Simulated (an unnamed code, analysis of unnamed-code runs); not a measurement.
# A hop of H in Ga2S3 (Cc), charge +1

Aim: the barrier of one jump in Ga2S3 (Cc) at charge +1: H turning about S. The model is a cell of 20 host atoms with 1 H put in; H is the atom that moves.

Method: plane-wave PAW DFT, PBEsol; relaxation of all atoms of a defect supercell at fixed charge in a uniform background, in the unnamed code.

## 1. Starting point

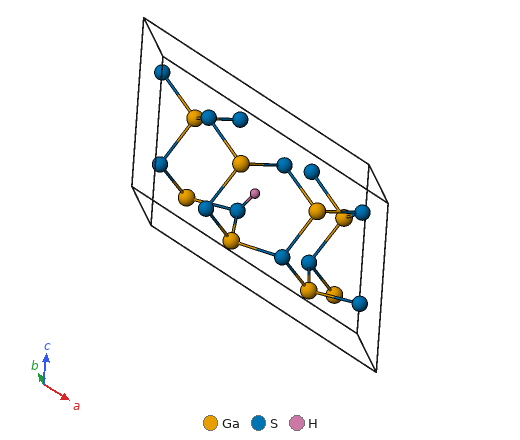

Start, viewed slightly off an axis; gallium orange, sulfur blue, hydrogen pink.

The cell holds 21 atoms: 8 Ga, 12 S and 1 H. Cell: a = 11.123 Å, b = 6.394 Å, c = 7.004 Å, α = 90.0°, β = 121.0°, γ = 90.0°. It derives from Ga2S3 (space group Cc). Nearest the centre at fractional (0.591, 0.382, 0.694): H21 at 0.70 Å, S19 at 1.13 Å, S12 at 2.59 Å, S16 at 2.66 Å, Ga5 at 2.68 Å, Ga1 at 3.08 Å, S17 at 3.17 Å, Ga4 at 3.48 Å. The cell carries charge +1.

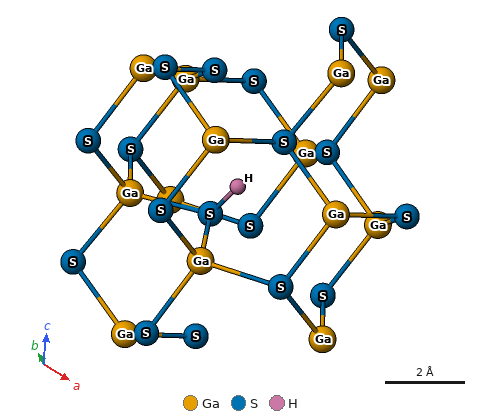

The atoms within 5 Å of the centre.

The cell's shortest repeat is 6.4 Å.

## 2. Relaxation of the start point, charge +1

A barrier is counted from a minimum, so both ends are relaxed first. Small random displacements break the symmetry of the ideal sites, so that the defect can distort if it gains by it. The charge of +1 is set by the electron count, and a uniform background keeps the cell neutral.

Contents of qp1_c20k8s.start/input.yaml:

```yaml
crystal:
  lattice:
    - [11.12258966, 0.0, -0.00846553]
    - [0.0, 6.39364799, 0.0]
    - [-3.60433981, 0.0, 6.00532893]
  atoms:
    - { symbol: Ga, position: [0.29732169, 0.56677801, 0.38064436] }
    - { symbol: Ga, position: [0.79732169, 0.06677801, 0.38064436] }
    - { symbol: Ga, position: [0.29732169, 0.43322199, 0.88064436] }
    - { symbol: Ga, position: [0.79732169, 0.93322199, 0.88064436] }
    - { symbol: Ga, position: [0.45640197, 0.09672304, 0.3715721] }
    - { symbol: Ga, position: [0.95640197, 0.59672304, 0.3715721] }
    - { symbol: Ga, position: [0.45640197, 0.90327696, 0.8715721] }
    - { symbol: Ga, position: [0.95640197, 0.40327696, 0.8715721] }
    - { symbol: S, position: [0.15932971, 0.40372983, 0.49486085] }
    - { symbol: S, position: [0.65932971, 0.90372983, 0.49486085] }
    - { symbol: S, position: [0.15932971, 0.59627017, 0.99486085] }
    - { symbol: S, position: [0.65932971, 0.09627017, 0.99486085] }
    - { symbol: S, position: [0.3225601, 0.91632735, 0.48680666] }
    - { symbol: S, position: [0.8225601, 0.41632735, 0.48680666] }
    - { symbol: S, position: [0.3225601, 0.08367265, 0.98680666] }
    - { symbol: S, position: [0.8225601, 0.58367265, 0.98680666] }
    - { symbol: S, position: [0.50338656, 0.58665389, 0.01711302] }
    - { symbol: S, position: [1.00338656, 0.08665389, 0.01711302] }
    - { symbol: S, position: [0.50338656, 0.41334611, 0.51711302] }
    - { symbol: S, position: [1.00338656, 0.91334611, 0.51711302] }
    - { symbol: H, position: [0.560382, 0.288217, 0.697669] }
total_charge: 1
basis:
  ecutwfc: 420
  xc_grid: 2
hamiltonian:
  xc: pbesol
kpoints:
  mp_grid: { grid: [2, 2, 2], shift: [0.5, 0.5, 0.5] }
scf:
  occupations: { method: fixed }
  max_iter: 120
output:
  forces: true
relax:
  f_tol: 0.02
  max_steps: 70
  random_displacement: { amplitude: 0.03, seed: 6237 }
```

On the command line:

```console
dft run input.yaml --threads 32 --pin off --max-ram 84787MiB --backend cuda --events-out ev --progress --plain --runs-dir out --max-vram 78GiB
```

Numbers of over 12 decimals in the logs are rounded to 6 here.

What it wrote:

```text
[... repeated set-up lines and file paths are left out, and long positions are rounded to six places ...]
The last accepted step is kept in <dir> (removed where the run ends without a failure and the disk answers)
Engine: dft, aarch64-unknown-linux-gnu
Pseudopotentials: kind: paw
Pseudopotential: Ga, paw, valence charge 13, recommended cutoff 420 eV (normal), Ga.paw
Pseudopotential: S, paw, valence charge 6, recommended cutoff 420 eV (normal), S.paw
Pseudopotential: H, paw, valence charge 1, recommended cutoff 420 eV (normal), H.paw
Functional definition: PBEsol
  exchange = pbesol_x
  correlation = pbesol_c
[...]
Crystal: 21 atoms, lattice volume = 426.867 Å³
Basis set: ecut = 420 eV, 8367 PW (Γ), exchange–correlation on 150×90×96 points (8 copies of the dense FFT grid, shifted against one another)
Bands: 109, of which v1, the nominal top of the filled ones, is band 88 counted from 1 (87 counted from 0)
Symmetry: 1 space group operations
k-points: 4 of 8 (time reversal used)
Non-local potential: Ga, projectors of the file, l = 0: 2, l = 1: 2, l = 2: 3, l = 3: 1
Non-local potential: S, projectors of the file, l = 0: 2, l = 1: 2, l = 2: 2
Non-local potential: H, projectors of the file, l = 0: 2, l = 1: 1
PAW form: soft (Blöchl's): semilocal exchange-correlation on the pseudo side does not see the compensation charge
PAW frozen core: Ga, regenerated for the run's functional, and the local potential with it (the file was generated under x = pbe(κ = 0.804, μ = 0.219515), c = pbe(β = 0.066725))
PAW frozen core: S, regenerated for the run's functional, and the local potential with it (the file was generated under x = pbe(κ = 0.804, μ = 0.219515), c = pbe(β = 0.066725))
PAW one-centre angular grid: Ga, 590 points (default); XC on 64 Gauss nodes
PAW one-centre angular grid: S, 110 points (default); XC on 64 Gauss nodes
PAW one-centre angular grid: H, 110 points (default); XC on 64 Gauss nodes
Initial density: superposition of atomic densities (neutral atoms scaled as one to the charged cell's electrons: chi_scale 0, normalization atom), corrected by the library's trained network
Initial wavefunctions: pseudopotential atomic-orbital guess
[...]
Functional: x = pbesol(κ = 0.804, μ = 0.123457), c = pbesol(β = 0.046)
SCF iter   1: F=—  HF=-40599.883577 eV  |F-HF|=—  |Δ(HF+E_count)|=         —  Δρ=1.66e-2  dr2=1.35e0  ethr=1.77e-3  ⟨swp⟩=5.0  Hψ=1312  notcnv=0  defer=76
preconditioner: auto → Resta (q_TF=auto, 2.354 Å⁻¹)  ε∞=3.8  [insulator: Δε(μ)=1.933 eV  Ē_g=14.316 eV  n_scr=100 (ndim 8)  ℏωp=23.8 eV  f_vac=0.018  ε∞_Penn≈3.8]
SCF iter   2: F=—  HF=-40599.439899 eV  |F-HF|=—  |Δ(HF+E_count)|=   4.44e-1  Δρ=4.19e-3  dr2=1.03e-1  ethr=7.68e-4  ⟨swp⟩=2.0  Hψ=833  notcnv=0  defer=71
[...]
SCF iter   7: F=-40599.369593 eV  HF=-40599.369594 eV  |F-HF|=2.79e-7  |Δ(HF+E_count)|=   1.82e-6  Δρ=2.00e-5  dr2=2.32e-6  ethr=5.68e-9  ⟨swp⟩=4.0  Hψ=1508  notcnv=0
SCF 1 converged in 7 iterations: F = -40599.369593 eV  dr2 = 2.32e-6
  greatest PAW one-centre occupation: 0.995 electrons in one spin orbital (limit 2), on the Ga atom at site 5 (counted from 0), in its partial waves of l = 2
relax step   1: F+E_penalty+E_count = -40599.36959337 eV  Δ(F+E_penalty+E_count) = +0.000e0 eV  max|allowed force component| = 1.644e0 eV/Å  Δτ_max = 0.0000 Å  (7 SCF iters, dr2 threshold 1.00e-5 eV, accepted)
[... the SCF cycles and remarks between the steps are left out from here to the last step ...]
relax step   2: F+E_penalty+E_count = -40599.91328241 eV  Δ(F+E_penalty+E_count) = -5.437e-1 eV  max|allowed force component| = 7.793e-1 eV/Å  Δτ_max = 0.1949 Å  (5 SCF iters, dr2 threshold 1.00e-4 eV, accepted)
relax step   3: F+E_penalty+E_count = -40600.07978799 eV  Δ(F+E_penalty+E_count) = -1.665e-1 eV  max|allowed force component| = 5.280e-1 eV/Å  Δτ_max = 0.1982 Å  (5 SCF iters, dr2 threshold 3.80e-5 eV, accepted)
relax step   4: F+E_penalty+E_count = -40600.15079090 eV  Δ(F+E_penalty+E_count) = -7.100e-2 eV  max|allowed force component| = 3.266e-1 eV/Å  Δτ_max = 0.2000 Å  (5 SCF iters, dr2 threshold 6.27e-5 eV, accepted)
relax step   5: F+E_penalty+E_count = -40600.18947465 eV  Δ(F+E_penalty+E_count) = -3.868e-2 eV  max|allowed force component| = 9.422e-2 eV/Å  Δτ_max = 0.1952 Å  (5 SCF iters, dr2 threshold 4.08e-5 eV, accepted)
relax step   6: F+E_penalty+E_count = -40600.20271188 eV  Δ(F+E_penalty+E_count) = -1.324e-2 eV  max|allowed force component| = 9.033e-2 eV/Å  Δτ_max = 0.1693 Å  (7 SCF iters, dr2 threshold 7.39e-7 eV, accepted)
relax step   7: F+E_penalty+E_count = -40600.20515600 eV  Δ(F+E_penalty+E_count) = -2.444e-3 eV  max|allowed force component| = 5.563e-2 eV/Å  Δτ_max = 0.0244 Å  (6 SCF iters, dr2 threshold 6.79e-7 eV, accepted)
relax step   8: F+E_penalty+E_count = -40600.20555885 eV  Δ(F+E_penalty+E_count) = -4.029e-4 eV  max|allowed force component| = 4.713e-2 eV/Å  Δτ_max = 0.0238 Å  (5 SCF iters, dr2 threshold 1.17e-6 eV, accepted)
relax step   9: F+E_penalty+E_count = -40600.20589348 eV  Δ(F+E_penalty+E_count) = -3.346e-4 eV  max|allowed force component| = 7.628e-3 eV/Å  Δτ_max = 0.0083 Å  (4 SCF iters, dr2 threshold 8.42e-7 eV, accepted)
[...]
iter 1 solved again at ethr=3.78e-10 eV; its pass at ethr=3.10e-3 eV (dr2=6.65e-7 eV) is discarded
SCF iter   1: F=—  HF=-40600.205916 eV  |F-HF|=—  |Δ(HF+E_count)|=         —  Δρ=1.06e-5  dr2=6.66e-7  ethr=3.78e-10  ⟨swp⟩=1.0  Hψ=976  notcnv=0  defer=56
[...]
SCF iter   2: F=—  HF=-40600.205894 eV  |F-HF|=—  |Δ(HF+E_count)|=   2.20e-5  Δρ=4.44e-6  dr2=1.11e-7  ethr=3.78e-10  ⟨swp⟩=2.0  Hψ=732  notcnv=0  defer=56
SCF iter   3: F=-40600.205894 eV  HF=-40600.205894 eV  |F-HF|=4.32e-9  |Δ(HF+E_count)|=   1.42e-9  Δρ=2.69e-6  dr2=4.67e-8  ethr=5.68e-11  ⟨swp⟩=4.0  Hψ=1185  notcnv=0
SCF 10 converged in 3 iterations: F = -40600.205894 eV  dr2 = 4.67e-8
relax step  10: F+E_penalty+E_count = -40600.20589401 eV  Δ(F+E_penalty+E_count) = -5.290e-7 eV  max|allowed force component| = 7.649e-3 eV/Å  Δτ_max = 0.0000 Å  (3 SCF iters, accepted)
SCF converged after 3 iterations
Free energy (F): -40600.205894 eV
Harris-Foulkes:  -40600.205894 eV  (|F-HF|=4.32e-9)
Internal energy: -40600.205894 eV  (E = F + TS)
E sigma→0 (E₀):  -40600.205894 eV
Fermi energy:    5.658402 eV
--- Per-component energies (eV) ---
  E_band       = -707.133808
  E_kinetic    = 2200.278021
  E_local      = -19965.912654  (includes V_loc(G=0)·N_el)
  E_nonlocal   = 3769.435264
  E_hartree    = 9087.932476
  E_xc         = -1693.332265
  E_vxc        = -1503.208000  (∫ρ·V_xc dr)
  E_paw        = -22625.859854  (= ΣΔE_a)
  E_vpaw       = -3383.589178  (= ΣTr[D̂ρ^β])
  E_aug_tail   = -0.002012  (compensation charges beyond the density's cutoff)
  E_ewald      = -11380.392083
  E_core_change = 7.647214  (= ΣΔE_core)
  E_smearing   = -0.000000  (= −TS)
  E_closure    = -0.000000  (closes the sum)
  E_deformation_potential = 12.230425  (in the stress; not in F)
  Σ components = -40600.205894   (vs F -40600.205894, Δ=0.00e0)
--- Forces (eV/Å), atoms counted from 1 ---
  atom   1  Ga     0.00630923     0.00716489    -0.00148193
  atom   2  Ga    -0.00410609     0.00040194     0.00336458
  atom   3  Ga    -0.00060404    -0.00609047     0.00700264
  atom   4  Ga     0.00279250     0.00259258    -0.00309724
  atom   5  Ga     0.00367687    -0.00380291    -0.00412832
  atom   6  Ga    -0.00587244     0.00054526    -0.00511953
  atom   7  Ga    -0.00153709     0.00394894    -0.00475968
  atom   8  Ga    -0.00004242    -0.00458527     0.00198209
  atom   9  S      0.00092696    -0.00123292     0.00018008
  atom  10  S      0.00039834    -0.00183845     0.00104732
  atom  11  S     -0.00014143     0.00007820     0.00005713
  atom  12  S     -0.00168758    -0.00002307    -0.00063338
  atom  13  S     -0.00061492     0.00079952     0.00450332
  atom  14  S      0.00287390    -0.00044642    -0.00436174
  atom  15  S      0.00206601     0.00352463    -0.00361339
  atom  16  S     -0.00126925    -0.00179383     0.00399973
  atom  17  S     -0.00112577    -0.00156760     0.00094448
  atom  18  S     -0.00085533     0.00382599    -0.00243868
  atom  19  S     -0.00086151    -0.00517364    -0.00039104
  atom  20  S      0.00111087     0.00175250    -0.00072842
  atom  21  H     -0.00140922     0.00192495     0.00764810
  max |Σ_I F_I| component: 2.76e-5 eV/Å
--- Relaxed structure (10 steps of the walk, 10 accepted, 0 SCFs on fresh bases) ---
  F+E_penalty+E_count = -40600.20589401 eV   max|allowed force component| = 7.649e-3 eV/Å
  atoms:
    - { symbol: Ga, position: [0.282797, 0.579427, 0.369006] }
    - { symbol: Ga, position: [0.804252, 0.065790, 0.383078] }
    - { symbol: Ga, position: [0.295138, 0.419338, 0.876167] }
    - { symbol: Ga, position: [0.805569, 0.922636, 0.886071] }
    - { symbol: Ga, position: [0.461610, 0.079026, 0.378343] }
    - { symbol: Ga, position: [0.955961, 0.592071, 0.370941] }
    - { symbol: Ga, position: [0.463398, 0.889881, 0.884558] }
    - { symbol: Ga, position: [0.958574, 0.393448, 0.871401] }
    - { symbol: S, position: [0.159287, 0.394032, 0.490388] }
    - { symbol: S, position: [0.665519, 0.901062, 0.497597] }
    - { symbol: S, position: [0.159989, 0.594560, 0.987861] }
    - { symbol: S, position: [0.663215, 0.083163, 0.994826] }
    - { symbol: S, position: [0.324962, 0.921819, 0.497487] }
    - { symbol: S, position: [0.823447, 0.413418, 0.487163] }
    - { symbol: S, position: [0.326974, 0.070265, 0.996329] }
    - { symbol: S, position: [0.824802, 0.573154, 0.986045] }
    - { symbol: S, position: [0.505874, 0.558912, 0.001445] }
    - { symbol: S, position: [1.010465, 0.076390, 0.014564] }
    - { symbol: S, position: [0.500276, 0.426773, 0.494760] }
    - { symbol: S, position: [1.008734, 0.909859, 0.512764] }
    - { symbol: H, position: [0.520754, 0.409907, 0.708841] }
```

The job ended after 4.2 s (1 × NVIDIA GB200 with 32 threads of Arm Neoverse V2, shared host; peak memory 1.2 GiB).

Relaxation path:

```
step  energy less that of the first step (eV)  largest force component (eV/Å)
   1                                   0.0000                          1.6440
   2                                  -0.5437                          0.7793
   3                                  -0.7102                          0.5280
   4                                  -0.7812                          0.3266
   5                                  -0.8199                          0.0942
   6                                  -0.8331                          0.0903
   7                                  -0.8356                          0.0556
   8                                  -0.8360                          0.0471
   9                                  -0.8363                          0.0076
  10                                  -0.8363                          0.0076
```

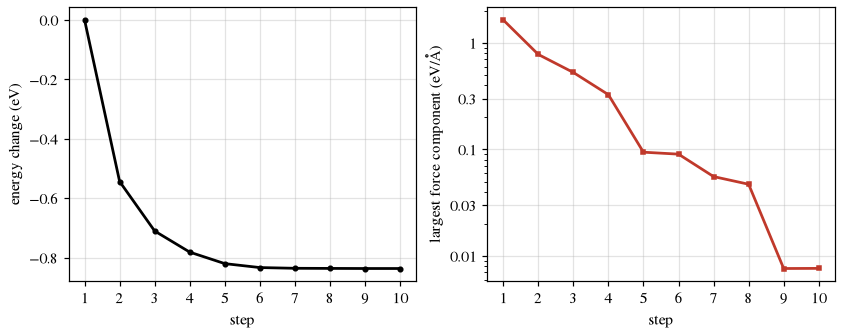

Energy and largest force along the relaxation.

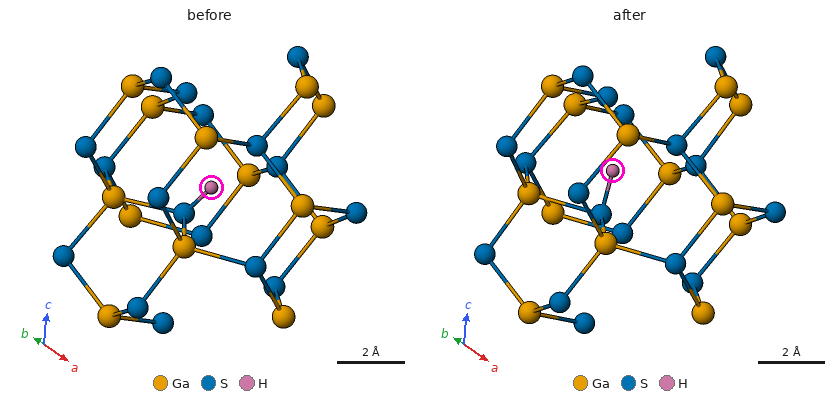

Before and after: the atoms that start within 5 Å of the centre. H21, which moves most, is ringed if it is among them.

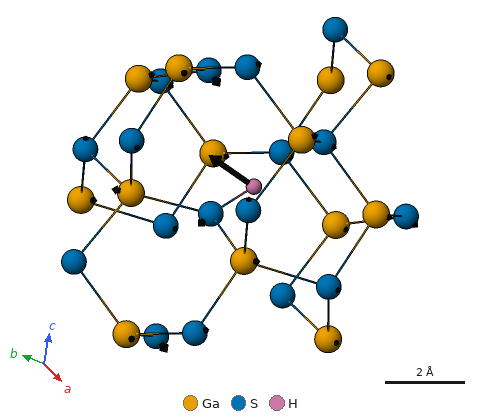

Displacements in the relaxation from the typed sites near the centre, exaggerated, the mean shift taken out; the longest in the cell stands for 0.92 Å.

The atoms that moved most (Å, from the sites as typed, ahead of the random displacement, the mean shift of all atoms taken out):

```
atom      dx      dy      dz  length
 H21  -0.486   0.782   0.071   0.923
 S17   0.079  -0.173  -0.091   0.211
 Ga1  -0.124   0.085  -0.066   0.165
 S19   0.041   0.090  -0.131   0.164
 Ga5   0.029  -0.109   0.044   0.121
 Ga7   0.026  -0.082   0.081   0.118
 S18   0.083  -0.062  -0.012   0.104
 S15   0.010  -0.082   0.061   0.102
```

Neighbours of H21 at the end:

```
atom  distance (Å)
 S19         1.400
 S17         2.342
 Ga1         2.712
 S12         2.760
 Ga5         2.949
 S16         3.087
 Ga3         3.272
 Ga7         3.485
  S9         3.489
```

Read from the output:

* free energy: -40600.2059 eV
* r.m.s. move of the farther half of the atoms: 0.06674 Å
* largest move from the ideal geometry of this structure, a common shift of the far atoms taken out: 0.9728 Å

The relaxation gained 0.836 eV and ended with a largest force component of 0.0076 eV/Å.

[end of part 1 of 2]

[Logs are printed without paths, hosts, clocks, repeated set-up lines and the standing remarks that a program may print on its own settings, such as how far it seeks lower states.]

[Hosts, paths, dates, database ids (printed as entryN), source tags and the programs' standing remarks are cut or masked in the printed files.]
